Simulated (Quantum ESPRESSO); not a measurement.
# Grüneisen parameters and expansion of PbSe (Fm-3m), part 4 of 6

Which modes of PbSe drive its thermal expansion?

What experiment has found for this phase:
- heat capacity C_P per formula unit 50 J/mol/K near room temperature (given in “The role of ionized impurity scattering on the thermoelectric performances of rock salt AgPbmSnSe2+m”, 2016, arxiv:1604.03822)

Quantum ESPRESSO 7.5; DFT PBE, scalar-relativistic, plane waves, GBRV ultrasoft pseudopotentials.

So far. Step 3 (Finding the static equilibrium): After the last step pw.x solved the final cell once more on a basis chosen for it, which moves the energy without moving the atoms. Step 4 (Self-consistent run): On a basis chosen for the relaxed cell the pressure is -0.004 GPa, small enough for phonons.

**5. A displaced supercell**

System of this step: PbSe. The structure is orthorhombic, space group Imm2 (No. 44). The conventional cell has a = 8.787 Å, b = 12.426 Å, c = 8.787 Å, α = 90.00°, β = 90.00°, γ = 90.00°. Nearest to Pb lie 6 Se at 3.09 to 3.12 Å. Nearest to Pb lie 6 Se at 3.11 Å. Pb has 6 Se at 3.11 Å nearest. Se has 6 Pb at 3.11 Å nearest. Farther neighbours and most contacts between anions are not listed.

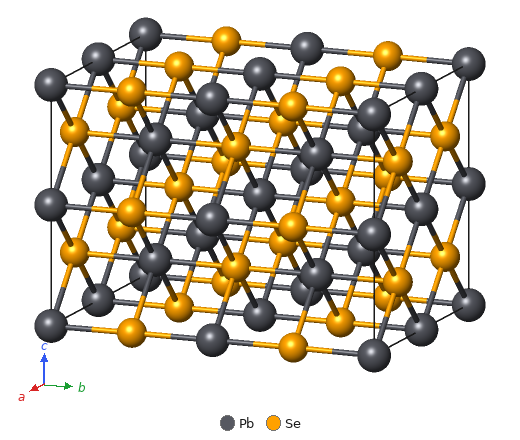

The cell of this step (lead dark grey, selenium orange). Some periodic images of atoms are drawn too.

Input file disp-00001.in:

```
&control
   calculation = 'scf'
   prefix = 'x'
   outdir = './tmp'
   pseudo_dir = './pseudo'
   tprnfor = .true.
   disk_io = 'none'
/
&system
   ibrav = 0
   nat = 16
   ntyp = 2
   ecutwfc = 40.0
   ecutrho = 240.0
   occupations = 'smearing'
   smearing = 'gaussian'
   degauss = 0.002
/
&electrons
   conv_thr = 1.0d-11
   mixing_beta = 0.7
   electron_maxstep = 100
/
ATOMIC_SPECIES
 Pb    207.2000  Pb.upf
 Se     78.9710  Se.upf
CELL_PARAMETERS angstrom
     0.000000000    6.213239104    6.213239104
     6.213239104    0.000000000    6.213239104
     6.213239104    6.213239104    0.000000000
ATOMIC_POSITIONS crystal
 Pb     0.002276129   0.000000000   0.000000000
 Pb     0.500000000   0.000000000   0.000000000
 Pb     0.000000000   0.500000000   0.000000000
 Pb     0.500000000   0.500000000   0.000000000
 Pb     0.000000000   0.000000000   0.500000000
 Pb     0.500000000   0.000000000   0.500000000
 Pb     0.000000000   0.500000000   0.500000000
 Pb     0.500000000   0.500000000   0.500000000
 Se     0.250000000   0.250000000   0.250000000
 Se     0.750000000   0.250000000   0.250000000
 Se     0.250000000   0.750000000   0.250000000
 Se     0.750000000   0.750000000   0.250000000
 Se     0.250000000   0.250000000   0.750000000
 Se     0.750000000   0.250000000   0.750000000
 Se     0.250000000   0.750000000   0.750000000
 Se     0.750000000   0.750000000   0.750000000
K_POINTS automatic
 4 4 4 0 0 0
```

Launch:

```
OMP_NUM_THREADS=1 mpirun -n 2 pw.x -nk 2 -in disp-00001.in > disp-00001.out
```

Output:

```text
[banner, memory and clock lines left out]
Program PWSCF v.7.5

     Message from routine setup:
     using ibrav=0 with symmetry is DISCOURAGED, use correct ibrav instead

     G-vector sticks info

     bravais-lattice index     =            0
     lattice parameter (alat)  =      16.6047  a.u.
     unit-cell volume          =    3237.2840 (a.u.)^3
     number of atoms/cell      =           16
     number of atomic types    =            2
     number of electrons       =       160.00
     number of Kohn-Sham states=           96
     kinetic-energy cutoff     =      40.0000  Ry
     charge density cutoff     =     240.0000  Ry
     scf convergence threshold =      1.0E-11
     mixing beta               =       0.7000
     number of iterations used =            8  plain     mixing
     Exchange-correlation= SLA  PW   PBE  PBE
                           (   1   4   3   4   0   0   0)

     celldm(1)=  16.604734  celldm(2)=   0.000000  celldm(3)=   0.000000
     celldm(4)=   0.000000  celldm(5)=   0.000000  celldm(6)=   0.000000

     crystal axes: (cart. coord. in units of alat)
               a(1) = (   0.000000   0.707107   0.707107 )
               a(2) = (   0.707107   0.000000   0.707107 )
               a(3) = (   0.707107   0.707107   0.000000 )

     reciprocal axes: (cart. coord. in units 2 pi/alat)
               b(1) = ( -0.707107  0.707107  0.707107 )
               b(2) = (  0.707107 -0.707107  0.707107 )
               b(3) = (  0.707107  0.707107 -0.707107 )

     PseudoPot. # 1 for Pb read from file:
     ./pseudo/Pb.upf
     Pseudo is Ultrasoft + core correction, Zval = 14.0
     Using radial grid of  899 points,  6 beta functions with:
                l(1) =   0
                l(2) =   0
                l(3) =   1
                l(4) =   1
                l(5) =   2
                l(6) =   2
     Q(r) pseudized with  6 coefficients,  rinner =    1.000   1.000   1.000
                                                       1.000   1.000

     PseudoPot. # 2 for Se read from file:
     ./pseudo/Se.upf
     Pseudo is Ultrasoft + core correction, Zval =  6.0
     Using radial grid of  877 points,  6 beta functions with:
                l(1) =   0
                l(2) =   0
                l(3) =   1
                l(4) =   1
                l(5) =   2
                l(6) =   2
     Q(r) pseudized with  8 coefficients,  rinner =    1.300   1.300   1.300
                                                       1.300   1.300

     atomic species   valence    mass     pseudopotential
     Pb               14.00   207.20000     Pb( 1.00)
     Se                6.00    78.97100     Se( 1.00)

      4 Sym. Ops. (no inversion) found

   Cartesian axes

     site n.     atom                  positions (alat units)
         1        Pb     tau(   1) = (   0.0000000   0.0016095   0.0016095  )
         2        Pb     tau(   2) = (   0.0000000   0.3535534   0.3535534  )
         3        Pb     tau(   3) = (   0.3535534   0.0000000   0.3535534  )
         4        Pb     tau(   4) = (   0.3535534   0.3535534   0.7071068  )
         5        Pb     tau(   5) = (   0.3535534   0.3535534   0.0000000  )
         6        Pb     tau(   6) = (   0.3535534   0.7071068   0.3535534  )
         7        Pb     tau(   7) = (   0.7071068   0.3535534   0.3535534  )
         8        Pb     tau(   8) = (   0.7071068   0.7071068   0.7071068  )
         9        Se     tau(   9) = (   0.3535534   0.3535534   0.3535534  )
        10        Se     tau(  10) = (   0.3535534   0.7071068   0.7071068  )
        11        Se     tau(  11) = (   0.7071068   0.3535534   0.7071068  )
        12        Se     tau(  12) = (   0.7071068   0.7071068   1.0606602  )
        13        Se     tau(  13) = (   0.7071068   0.7071068   0.3535534  )
        14        Se     tau(  14) = (   0.7071068   1.0606602   0.7071068  )
        15        Se     tau(  15) = (   1.0606602   0.7071068   0.7071068  )
        16        Se     tau(  16) = (   1.0606602   1.0606602   1.0606602  )

     number of k points=    18  Gaussian smearing, width (Ry)=  0.0020
                       cart. coord. in units 2pi/alat
        k(    1) = (   0.0000000   0.0000000   0.0000000), wk =   0.0312500
        k(    2) = (   0.1767767   0.1767767  -0.1767767), wk =   0.1250000
        k(    3) = (  -0.3535534  -0.3535534   0.3535534), wk =   0.0625000
        k(    4) = (   0.3535534   0.0000000   0.0000000), wk =   0.0625000
        k(    5) = (  -0.1767767  -0.5303301   0.5303301), wk =   0.1250000
        k(    6) = (   0.0000000  -0.3535534   0.3535534), wk =   0.0625000
        k(    7) = (  -0.7071068   0.0000000   0.0000000), wk =   0.0312500
        k(    8) = (  -0.7071068   0.3535534   0.0000000), wk =   0.1250000
        k(    9) = (   0.1767767   0.1767767   0.1767767), wk =   0.1250000
        k(   10) = (  -0.3535534  -0.3535534  -0.3535534), wk =   0.0625000
        k(   11) = (   0.0000000   0.3535534   0.0000000), wk =   0.1250000
        k(   12) = (  -0.5303301  -0.1767767  -0.5303301), wk =   0.2500000
        k(   13) = (   0.5303301   0.1767767  -0.5303301), wk =   0.2500000
        k(   14) = (   0.1767767   0.5303301   0.5303301), wk =   0.1250000
        k(   15) = (  -0.3535534   0.0000000  -0.3535534), wk =   0.2500000
        k(   16) = (   0.0000000   0.3535534   0.3535534), wk =   0.0625000
        k(   17) = (   0.0000000  -0.7071068   0.0000000), wk =   0.0625000
        k(   18) = (   0.3535534  -0.7071068  -0.0000000), wk =   0.0625000

     Dense  grid:   203305 G-vectors     FFT dimensions: (  81,  81,  81)

     Smooth grid:   110659 G-vectors     FFT dimensions: (  72,  72,  72)

     Check: negative core charge=   -0.000003

     Initial potential from superposition of free atoms

     starting charge     159.9806, renormalised to     160.0000

     negative rho (up, down):  1.280E-01 0.000E+00
     Starting wfcs are  104 randomized atomic wfcs

     per-process dynamical memory:   358.8 Mb

     Self-consistent Calculation

     iteration #  1     ecut=    40.00 Ry     beta= 0.70
     Davidson diagonalization with overlap
     ethr =  1.00E-02,  avg # of iterations =  2.1

     Threshold (ethr) on eigenvalues was too large:
     Diagonalizing with lowered threshold

     Davidson diagonalization with overlap
     ethr =  4.45E-04,  avg # of iterations =  1.9

     negative rho (up, down):  1.193E-01 0.000E+00

     total energy              =   -1662.45338767 Ry
     estimated scf accuracy    <       0.69305162 Ry

     iteration #  2     ecut=    40.00 Ry     beta= 0.70
     Davidson diagonalization with overlap
[...]
negative rho (up, down):  1.237E-01 0.000E+00

     total energy              =   -1662.74132841 Ry
     estimated scf accuracy    <       0.00001188 Ry

     iteration #  7     ecut=    40.00 Ry     beta= 0.70
     Davidson diagonalization with overlap
     ethr =  7.42E-09,  avg # of iterations =  8.5

     negative rho (up, down):  1.239E-01 0.000E+00

     total energy              =   -1662.74134883 Ry
     estimated scf accuracy    <       0.00000159 Ry

     iteration #  8     ecut=    40.00 Ry     beta= 0.70
     Davidson diagonalization with overlap
     ethr =  9.94E-10,  avg # of iterations =  7.3

     negative rho (up, down):  1.238E-01 0.000E+00

     total energy              =   -1662.74134974 Ry
     estimated scf accuracy    <       0.00000101 Ry

     iteration #  9     ecut=    40.00 Ry     beta= 0.70
     Davidson diagonalization with overlap
     ethr =  6.34E-10,  avg # of iterations =  2.6

     negative rho (up, down):  1.238E-01 0.000E+00

     total energy              =   -1662.74134990 Ry
     estimated scf accuracy    <       0.00000003 Ry

     iteration # 10     ecut=    40.00 Ry     beta= 0.70
     Davidson diagonalization with overlap
     ethr =  1.92E-11,  avg # of iterations =  9.5

     negative rho (up, down):  1.238E-01 0.000E+00

     total energy              =   -1662.74134993 Ry
     estimated scf accuracy    <       0.00000001 Ry

     iteration # 11     ecut=    40.00 Ry     beta= 0.70
     Davidson diagonalization with overlap
     ethr =  7.74E-12,  avg # of iterations =  3.8

     negative rho (up, down):  1.238E-01 0.000E+00

     total energy              =   -1662.74134993 Ry
     estimated scf accuracy    <          2.0E-09 Ry

     iteration # 12     ecut=    40.00 Ry     beta= 0.70
     Davidson diagonalization with overlap
     ethr =  1.25E-12,  avg # of iterations =  7.6

     negative rho (up, down):  1.238E-01 0.000E+00

     total energy              =   -1662.74134994 Ry
     estimated scf accuracy    <          1.5E-10 Ry

     iteration # 13     ecut=    40.00 Ry     beta= 0.70
     Davidson diagonalization with overlap
     ethr =  1.00E-13,  avg # of iterations =  7.1

     negative rho (up, down):  1.238E-01 0.000E+00

     total energy              =   -1662.74134994 Ry
     estimated scf accuracy    <          5.8E-11 Ry

     iteration # 14     ecut=    40.00 Ry     beta= 0.70
     Davidson diagonalization with overlap
     ethr =  1.00E-13,  avg # of iterations =  2.0

     negative rho (up, down):  1.238E-01 0.000E+00

     End of self-consistent calculation

          k = 0.0000 0.0000 0.0000 ( 13803 PWs)   bands (ev):

    -9.3517  -9.3517  -9.3516  -9.2749  -9.2749  -9.2749  -9.2735  -9.2735
    -9.2734  -9.2734  -9.2734  -9.2734  -9.2734  -9.2734  -9.2602  -9.2602
    -9.2602  -9.2570  -9.2570  -9.2570  -9.2570  -9.2523  -9.2523  -9.2364
    -9.2364  -9.2364  -9.2312  -9.2312  -9.2312  -9.2311  -9.2311  -9.2311
    -9.2311  -9.2311  -9.2229  -9.2229  -9.2229  -9.2229  -9.2229  -9.2228
    -5.7104  -4.7483  -4.7482  -4.7479  -4.7478  -4.4403  -4.4402  -4.4401
    -1.0478  -1.0477  -1.0477  -1.0476   0.1983   0.1983   0.1984   1.1376
     2.9012   2.9012   2.9013   4.5573   4.5574   4.5574   4.5575   4.5576
     4.5577   5.8370   5.8374   5.8375   6.2166   6.2166   6.2167   6.2167
     6.2167   6.2167   6.2169   6.2170   7.4809   7.4809   7.4810   7.4811
     7.9149   7.9150   7.9150   7.9151   9.3027   9.3027   9.3027   9.3027
     9.3028   9.3029   9.3030   9.3031  11.4027  11.4027  11.4030  12.1235

          k = 0.1768 0.1768-0.1768 ( 13851 PWs)   bands (ev):

    -9.3393  -9.3392  -9.3391  -9.2828  -9.2827  -9.2826  -9.2708  -9.2707
    -9.2707  -9.2706  -9.2706  -9.2677  -9.2676  -9.2676  -9.2596  -9.2588
    -9.2588  -9.2574  -9.2551  -9.2550  -9.2550  -9.2526  -9.2526  -9.2409
    -9.2408  -9.2408  -9.2371  -9.2371  -9.2370  -9.2351  -9.2351  -9.2304
[...]
k =-0.3536-0.3536 0.3536 ( 13798 PWs)   bands (ev):

[...]
k = 0.3536 0.0000 0.0000 ( 13848 PWs)   bands (ev):

[...]
k =-0.1768-0.5303 0.5303 ( 13845 PWs)   bands (ev):

[...]
k = 0.0000-0.3536 0.3536 ( 13829 PWs)   bands (ev):

[...]
k =-0.7071 0.0000 0.0000 ( 13888 PWs)   bands (ev):

[...]
k =-0.7071 0.3536 0.0000 ( 13808 PWs)   bands (ev):

[...]
k = 0.1768 0.1768 0.1768 ( 13851 PWs)   bands (ev):

[...]
k =-0.3536-0.3536-0.3536 ( 13798 PWs)   bands (ev):

[...]
k = 0.0000 0.3536 0.0000 ( 13848 PWs)   bands (ev):

[...]
k =-0.5303-0.1768-0.5303 ( 13845 PWs)   bands (ev):

[...]
k = 0.5303 0.1768-0.5303 ( 13845 PWs)   bands (ev):

[...]
k = 0.1768 0.5303 0.5303 ( 13845 PWs)   bands (ev):

[...]
k =-0.3536 0.0000-0.3536 ( 13829 PWs)   bands (ev):

[...]
k = 0.0000 0.3536 0.3536 ( 13829 PWs)   bands (ev):

[...]
k = 0.0000-0.7071 0.0000 ( 13888 PWs)   bands (ev):

[...]
k = 0.3536-0.7071-0.0000 ( 13808 PWs)   bands (ev):

[...]
-9.2375  -9.2374  -9.2374  -9.2373  -9.2291  -9.2291  -9.2290  -9.2290
    -5.0655  -5.0619  -5.0527  -5.0492  -4.5250  -4.5242  -4.5139  -4.5131
    -0.5411  -0.5408  -0.5402  -0.5400  -0.1241  -0.1236  -0.1230  -0.1224
     3.7969   3.8010   3.8021   3.8064   4.5396   4.5431   4.5480   4.5515
     4.8707   4.8741   4.8752   4.8789   5.7392   5.7408   5.7440   5.7457
     6.3993   6.4002   6.4039   6.4048   6.7532   6.7535   6.7546   6.7549
     9.2370   9.2376   9.2388   9.2395   9.4707   9.4732   9.4750   9.4776
    10.6391  10.6407  10.6409  10.6427  11.4652  11.4661  11.4709  11.4712

     the Fermi energy is     7.7509 ev

!    total energy              =   -1662.74134994 Ry
     estimated scf accuracy    <          7.9E-12 Ry
     smearing contrib. (-TS)   =      -0.00000000 Ry
     internal energy E=F+TS    =   -1662.74134994 Ry

     The total energy is F=E-TS. E is the sum of the following terms:
     one-electron contribution =    -336.84466651 Ry
     hartree contribution      =     268.07708205 Ry
     xc contribution           =    -744.49002473 Ry
     ewald contribution        =    -849.48374075 Ry

     convergence has been achieved in  14 iterations

     negative rho (up, down):  1.238E-01 0.000E+00

     Forces acting on atoms (cartesian axes, Ry/au):

     atom    1 type  1   force =     0.00000000   -0.00119816   -0.00119816
     atom    2 type  1   force =    -0.00000000    0.00055198    0.00055198
     atom    3 type  1   force =     0.00046916    0.00000632    0.00008281
     atom    4 type  1   force =    -0.00046916    0.00008281    0.00000632
     atom    5 type  1   force =     0.00046916    0.00008281    0.00000632
     atom    6 type  1   force =    -0.00046916    0.00000632    0.00008281
     atom    7 type  1   force =     0.00000000   -0.00038631   -0.00038631
     atom    8 type  1   force =    -0.00000000    0.00077994    0.00077994
     atom    9 type  2   force =    -0.00000018   -0.00002923   -0.00002923
     atom   10 type  2   force =    -0.00000010    0.00001430    0.00001430
     atom   11 type  2   force =    -0.00000000    0.00005963    0.00001520
     atom   12 type  2   force =     0.00000000    0.00001331    0.00001601
     atom   13 type  2   force =    -0.00000000    0.00001520    0.00005963
     atom   14 type  2   force =     0.00000000    0.00001601    0.00001331
     atom   15 type  2   force =     0.00000010    0.00001430    0.00001430
     atom   16 type  2   force =     0.00000018   -0.00002923   -0.00002923

     Total force =     0.002432     Total SCF correction =     0.000006
     Message from routine punch:
     Nothing written, as per user request (disk_io='none')
```

Wall time 14 min (2 MPI ranks of Arm Neoverse V1, shared host); 28 min of CPU time.

Numbers from this step:

```yaml
gap_on_the_k_mesh: 0.4338 eV
```

At this level the gap is 0.43 eV on the k-mesh of the self-consistent run, which can miss the band edges.

**6. Forces on a displaced cell**

One atom (for the harmonic constants) or a pair of atoms (for the cubic ones) is moved by a few hundredths of an ångström; the forces on all atoms give a column of force constants. The threshold is tight because the forces are small.

disp-00002.in, as its differences from disp-00001.in of step 5:

```diff
@@ -31,3 +31,3 @@
 ATOMIC_POSITIONS crystal
- Pb     0.002276129   0.000000000   0.000000000
+ Pb     0.000000000   0.000000000   0.000000000
  Pb     0.500000000   0.000000000   0.000000000
@@ -39,3 +39,3 @@
  Pb     0.500000000   0.500000000   0.500000000
- Se     0.250000000   0.250000000   0.250000000
+ Se     0.252276129   0.250000000   0.250000000
  Se     0.750000000   0.250000000   0.250000000
```

Launch:

```
OMP_NUM_THREADS=1 mpirun -n 2 pw.x -nk 2 -in disp-00002.in > disp-00002.out
```

Output:

```text
[banner, memory and clock lines left out]
Program PWSCF v.7.5

     Message from routine setup:
     using ibrav=0 with symmetry is DISCOURAGED, use correct ibrav instead

     G-vector sticks info

     bravais-lattice index     =            0
     lattice parameter (alat)  =      16.6047  a.u.
     unit-cell volume          =    3237.2840 (a.u.)^3
     number of atoms/cell      =           16
     number of atomic types    =            2
[...]
atom    2 type  1   force =    -0.00000115    0.00001396    0.00001396
     atom    3 type  1   force =    -0.00000000    0.00001704    0.00001496
[...]
atom   15 type  2   force =     0.00000000   -0.00004002   -0.00004002
     atom   16 type  2   force =    -0.00000000    0.00092020    0.00092020

     Total force =     0.002548     Total SCF correction =     0.000004
     Message from routine punch:
     Nothing written, as per user request (disk_io='none')
[key lines of the parts left out:]
!    total energy              =   -1662.74134149 Ry
the Fermi energy is     7.7507 ev
convergence has been achieved in  15 iterations
```

Run time: 15 min. Hardware: 2 MPI ranks; 29 min of CPU time.

(Part 4 of 6 ends here.)

[Logs are printed without paths, hosts, clocks, repeated set-up lines and the standing remarks that a program may print on its own settings, such as how far it seeks lower states.]

[Hosts, paths, dates, database ids (printed as entryN), source tags and the programs' standing remarks are cut or masked in the printed files.]

[A step with changed settings may run another functional than the one named; its input shows which.]

[Pressures of single members of a volume series are the stress at the run's cutoff; with an incomplete basis they can lie off −dE/dV of the same runs, and they are not shown converged.]
